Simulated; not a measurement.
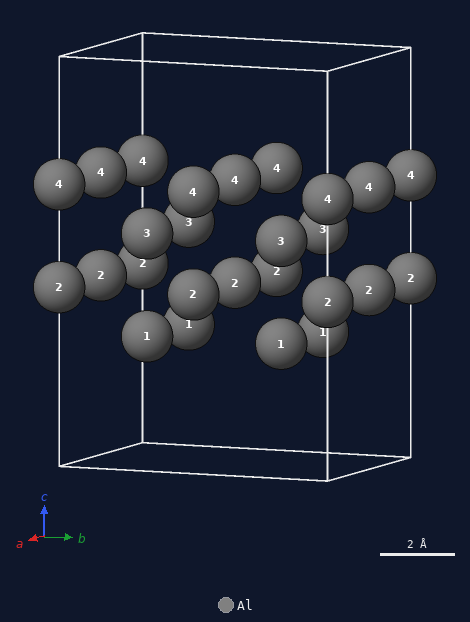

**Figure 1.** The structure as given in the input (spheres-only view of the 2 × 2 repeat of the cell, with the vacuum cut short, seen slightly off an axis; atoms are numbered from 1 in the order of the input). An atom can appear more than once, as a periodic image.

Geometry relaxation, with input and output: Al (part 1 of 2)

The run: geometry relaxation of Al (slab, 4 atoms in the cell). Method and program: DFT PBE+D3(BJ), scalar-relativistic, plane waves, PAW, PAW set soft_1, no spin polarisation.

The structure derives from an entry of the Crystallography Open Database. The input holds or restrains some coordinates. Forces given for the steps count only the free coordinates. Figures and captions count atoms from 1; the log counts them from 0 in places.

The program's output
```
Engine: dft, aarch64-unknown-linux-gnu
Pseudopotentials: kind: paw
Pseudopotential: Al, paw, valence charge 3, recommended cutoff 420 eV (normal), [file]
Functional definition: PBE
  parameter kappa = 0.804
  parameter beta = 0.06672455060314922
  exchange = pbe_x(kappa = kappa, mu = beta*pi^2/3)
  correlation = pbe_c(beta = beta)
Crystal: 4 atoms, lattice volume = 204.330 Å³
Basis set: ecut = 420 eV, 4049 PW (Γ), exchange–correlation on 40×54×250 points (8 copies of the dense FFT grid, shifted against one another)
Bands: 10, of which v1, the nominal top of the filled ones, is band 6 counted from 1 (5 counted from 0)
Symmetry: 4 space group operations
k-points: 24 of 70
Non-local potential: Al, projectors of the file, l = 0: 2, l = 1: 2, l = 2: 1
PAW form: soft (Blöchl's): semilocal exchange-correlation on the pseudo side does not see the compensation charge
PAW one-centre angular grid: Al, 110 points (default); XC on 64 Gauss nodes
Initial density: superposition of atomic densities (neutral atoms: chi_scale 0, normalization atom)
Initial wavefunctions: pseudopotential atomic-orbital guess
Functional: x = pbe(κ = 0.804, μ = 0.2195149727645171), c = pbe(β = 0.06672455060314922)
SCF iter   1: F=—  HF=-2150.455696 eV  |F-HF|=—  |Δ(HF+E_count)|=         —  Δρ=1.83e-2  dr2=4.53e0  ethr=3.10e-3  p=0.000 e·Å  D=1.45e-14 V/Å  ΔV_dip=-0.00 eV  dr2_dipole=9.11e-8  V_vac-E_F(+/−)=6.37/6.37 eV  ⟨swp⟩=8.6  Hψ=2236  notcnv=0
efield: sawtooth ramp at fractional position 0.9800 (placed from the atoms, in the widest stretch of the axis that holds none; the zero of the levels goes with the place), width 0.0400; the density the first Hamiltonian is built on has a dipole p = 0.000 e·Å; the dipole correction subtracts the counter field D = 1.45e-14 V/Å, which shifts the + side's vacuum level by -0.00 eV against the − side's; the planar-averaged density in the ramp window peaks in size at 3.2e-8 e/Å³
preconditioner: auto → LDOS  [metal: Δε(μ)=0.040 eV  Ē_g=6.367 eV  σ=0.100 eV  W_gap=0.22  n_scr=14 (ndim 8)  ℏωp=9.0 eV  f_vac=0.482  D(μ)=2.18/eV (n_scr^D=8)  β→1.0]
SCF iter   2: F=—  HF=-2149.893142 eV  |F-HF|=—  |Δ(HF+E_count)|=   5.63e-1  Δρ=1.34e-2  dr2=2.32e0  ethr=3.10e-3  p=0.000 e·Å  D=1.34e-4 V/Å  ΔV_dip=-0.00 eV  dr2_dipole=1.97e-8  V_vac-E_F(+/−)=3.03/3.03 eV  ⟨swp⟩=4.0  Hψ=762  notcnv=0  defer=1
SCF iter   3: F=—  HF=-2149.593540 eV  |F-HF|=—  |Δ(HF+E_count)|=   3.00e-1  Δρ=1.96e-3  dr2=3.89e-2  ethr=3.10e-3  p=0.000 e·Å  D=8.13e-6 V/Å  ΔV_dip=-0.00 eV  dr2_dipole=1.88e-7  V_vac-E_F(+/−)=4.32/4.32 eV  ⟨swp⟩=3.6  Hψ=648  notcnv=0  defer=1
SCF iter   4: F=—  HF=-2149.587847 eV  |F-HF|=—  |Δ(HF+E_count)|=   5.69e-3  Δρ=4.03e-4  dr2=5.65e-4  ethr=3.24e-4  p=0.000 e·Å  D=1.65e-5 V/Å  ΔV_dip=-0.00 eV  dr2_dipole=1.77e-9  V_vac-E_F(+/−)=4.04/4.04 eV  ⟨swp⟩=2.0  Hψ=354  notcnv=0  defer=1
SCF iter   5: F=—  HF=-2149.587906 eV  |F-HF|=—  |Δ(HF+E_count)|=   5.91e-5  Δρ=1.22e-4  dr2=6.21e-5  ethr=4.71e-6  p=-0.000 e·Å  D=-6.67e-6 V/Å  ΔV_dip=0.00 eV  dr2_dipole=2.24e-8  V_vac-E_F(+/−)=4.03/4.03 eV  ⟨swp⟩=2.2  Hψ=385  notcnv=0  defer=1
SCF iter   6: F=-2149.587928 eV  HF=-2149.587927 eV  |F-HF|=6.87e-7  |Δ(HF+E_count)|=   2.13e-5  Δρ=2.31e-5  dr2=2.34e-6  ethr=1.88e-7  p=0.000 e·Å  D=2.18e-6 V/Å  ΔV_dip=-0.00 eV  dr2_dipole=2.49e-9  V_vac-E_F(+/−)=4.03/4.03 eV  ⟨swp⟩=18.3  Hψ=2895  notcnv=0
SCF 1 converged in 6 iterations: F = -2149.587928 eV  dr2 = 2.34e-6
  Residual-converged pass: ⟨swp⟩=1.0  Hψ=337  notcnv=0  max |occ|·‖R‖ = 7.0e-9 eV (tolerance 1.0e-8 eV)  dr2=2.34e-6  dr2_onsite=1.49e-8  max |Δocc| = 3.7e-10
  greatest PAW one-centre occupation: 0.479 electrons in one spin orbital (limit 2), on the Al atom at site 0 (counted from 0), in its partial waves of l = 0
relax step   1: F+E_penalty+E_count = -2149.58792779 eV  Δ(F+E_penalty+E_count) = +0.000e0 eV  max|allowed force component| = 2.656e-1 eV/Å  Δτ_max = 0.0000 Å  (6 SCF iters, dr2 threshold 2.25e-5 eV, accepted)
Initial density: handed on by an earlier stage of this run
Initial wavefunctions: those handed on with the density
iter 1 solved again at ethr=1.66e-4 eV; its pass at ethr=3.10e-3 eV (dr2=1.99e-2 eV) is discarded
SCF iter   1: F=—  HF=-2149.598253 eV  |F-HF|=—  |Δ(HF+E_count)|=         —  Δρ=1.07e-3  dr2=2.03e-2  ethr=1.66e-4  p=0.000 e·Å  D=2.18e-6 V/Å  ΔV_dip=-0.00 eV  dr2_dipole=4.22e-3  V_vac-E_F(+/−)=4.02/4.02 eV  ⟨swp⟩=1.0  Hψ=1319  notcnv=0  defer=1
efield: sawtooth ramp at fractional position 0.9800 (handed on by an earlier solve), width 0.0400; the density the first Hamiltonian is built on has a dipole p = 0.000 e·Å; the dipole correction subtracts the counter field D = 2.18e-6 V/Å, which shifts the + side's vacuum level by -0.00 eV against the − side's; the planar-averaged density in the ramp window peaks in size at 9.0e-7 e/Å³
preconditioner: auto → LDOS  [metal: Δε(μ)=0.121 eV  Ē_g=6.039 eV  σ=0.100 eV  W_gap=0.46  n_scr=14 (ndim 8)  ℏωp=9.0 eV  f_vac=0.507  D(μ)=1.36/eV (n_scr^D=6)  β→1.0]
SCF iter   2: F=—  HF=-2149.596545 eV  |F-HF|=—  |Δ(HF+E_count)|=   1.71e-3  Δρ=6.58e-4  dr2=6.54e-3  ethr=1.66e-4  p=-0.000 e·Å  D=-3.51e-4 V/Å  ΔV_dip=0.01 eV  dr2_dipole=1.05e-3  V_vac-E_F(+/−)=4.04/4.03 eV  ⟨swp⟩=2.5  Hψ=368  notcnv=0  defer=1
SCF iter   3: F=—  HF=-2149.595782 eV  |F-HF|=—  |Δ(HF+E_count)|=   7.63e-4  Δρ=1.33e-4  dr2=2.54e-4  ethr=5.45e-5  p=-0.000 e·Å  D=-3.91e-4 V/Å  ΔV_dip=0.01 eV  dr2_dipole=2.45e-5  V_vac-E_F(+/−)=4.03/4.02 eV  ⟨swp⟩=2.3  Hψ=365  notcnv=0  defer=1
SCF iter   4: F=—  HF=-2149.595712 eV  |F-HF|=—  |Δ(HF+E_count)|=   6.99e-5  Δρ=2.72e-5  dr2=3.45e-6  ethr=3.67e-8  p=0.000 e·Å  D=1.90e-4 V/Å  ΔV_dip=-0.00 eV  dr2_dipole=3.25e-7  V_vac-E_F(+/−)=4.02/4.02 eV  ⟨swp⟩=14.0  Hψ=2790  notcnv=0
SCF iter   5: F=-2149.595713 eV  HF=-2149.595713 eV  |F-HF|=1.41e-7  |Δ(HF+E_count)|=   9.07e-7  Δρ=6.72e-6  dr2=1.16e-7  ethr=2.87e-8  p=0.000 e·Å  D=2.32e-4 V/Å  ΔV_dip=-0.00 eV  dr2_dipole=7.89e-11  V_vac-E_F(+/−)=4.02/4.02 eV  ⟨swp⟩=9.5  Hψ=1937  notcnv=0
SCF 2 converged in 5 iterations: F = -2149.595713 eV  dr2 = 1.16e-7
relax step   2: F+E_penalty+E_count = -2149.59571294 eV  Δ(F+E_penalty+E_count) = -7.785e-3 eV  max|allowed force component| = 1.078e-2 eV/Å  Δτ_max = 0.0641 Å  (5 SCF iters, dr2 threshold 4.41e-6 eV, accepted)
iter 1 solved again at ethr=8.43e-10 eV; its pass at ethr=3.10e-3 eV (dr2=1.01e-7 eV) is discarded
SCF iter   1: F=—  HF=-2149.595746 eV  |F-HF|=—  |Δ(HF+E_count)|=         —  Δρ=6.75e-6  dr2=1.02e-7  ethr=8.43e-10  p=0.000 e·Å  D=2.32e-4 V/Å  ΔV_dip=-0.00 eV  dr2_dipole=7.04e-10  V_vac-E_F(+/−)=4.02/4.02 eV  ⟨swp⟩=1.0  Hψ=1056  notcnv=0
efield: sawtooth ramp at fractional position 0.9800 (handed on by an earlier solve), width 0.0400; the density the first Hamiltonian is built on has a dipole p = 0.000 e·Å; the dipole correction subtracts the counter field D = 2.32e-4 V/Å, which shifts the + side's vacuum level by -0.00 eV against the − side's; the planar-averaged density in the ramp window peaks in size at 9.3e-7 e/Å³
preconditioner: auto → LDOS  [metal: Δε(μ)=0.013 eV  Ē_g=6.048 eV  σ=0.100 eV  W_gap=0.07  n_scr=14 (ndim 8)  ℏωp=9.0 eV  f_vac=0.507  D(μ)=1.43/eV (n_scr^D=6)  β→1.0]
SCF iter   2: F=-2149.595713 eV  HF=-2149.595713 eV  |F-HF|=2.02e-9  |Δ(HF+E_count)|=   3.27e-5  Δρ=2.44e-6  dr2=2.16e-8  ethr=8.33e-10  p=0.000 e·Å  D=2.68e-4 V/Å  ΔV_dip=-0.00 eV  dr2_dipole=1.42e-9  V_vac-E_F(+/−)=4.02/4.02 eV  ⟨swp⟩=8.2  Hψ=1768  notcnv=0
SCF 3 converged in 2 iterations: F = -2149.595713 eV  dr2 = 2.16e-8
relax step   3: F+E_penalty+E_count = -2149.59571296 eV  Δ(F+E_penalty+E_count) = -2.241e-8 eV  max|allowed force component| = 1.083e-2 eV/Å  Δτ_max = 0.0000 Å  (2 SCF iters, accepted)
```

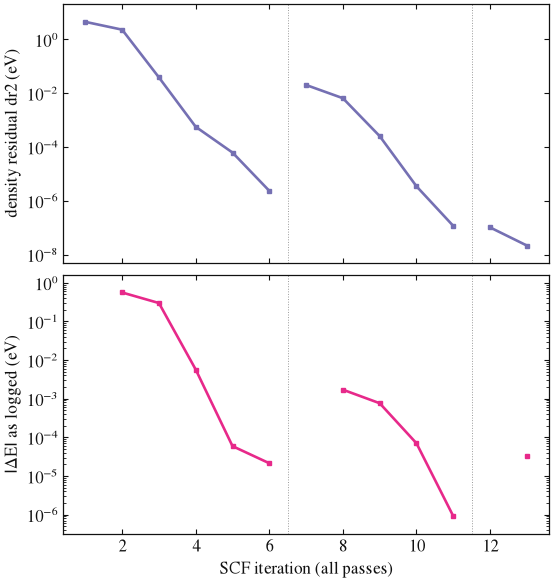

**Figure 2.** Convergence of the self-consistent field: density residual dr2 and size of the energy change against the SCF iteration. The dotted lines part the SCF passes of the relaxation: geometry steps, rejected trials and re-solves on a re-selected basis. The passes take 6, 5 and 2 iterations.

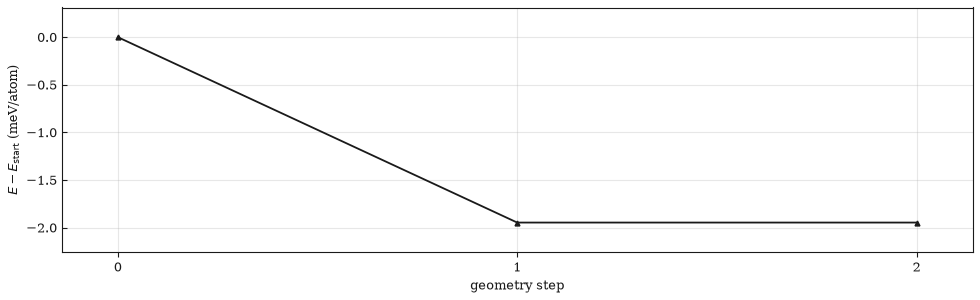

**Figure 3.** Progress of the restrained relaxation, step by step (the first geometry is step 0 here and step 1 in the log).

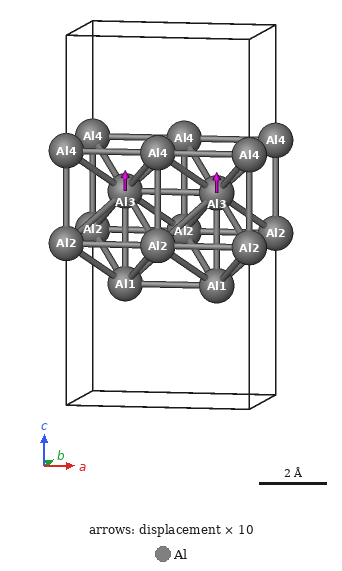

**Figure 4.** The starting structure with the displacements as pink arrows, magnified 10 times (ball-and-stick view of the 2 × 1 repeat of the cell, with the vacuum cut short, seen slightly off an axis). The largest move is that of Al3, 0.064 Å. The cell stays as it was. Among the contacts that change: Al1–Al3 2.816 → 2.880 Å, Al2–Al3 2.816 → 2.848 Å, Al3–Al4 2.816 → 2.787 Å. After 2 geometry steps the energy has fallen by 1.9 meV per atom. The largest force component goes from 0.27 to 0.011 eV/Å. (Atoms are counted from 1 in the order of the input.)

Run time: the PBE+D3(BJ) relaxation behind this (4 atoms in its input) took 14 s of wall time on one thread of Arm Neoverse V2, with a peak memory of 0.36 GiB. The command was `dft run input.yaml --threads 1 --pin off --max-ram 3072MiB --backend cpu --events-out ev --progress --plain --runs-dir out`. The host was shared with other jobs. The program was a development build.
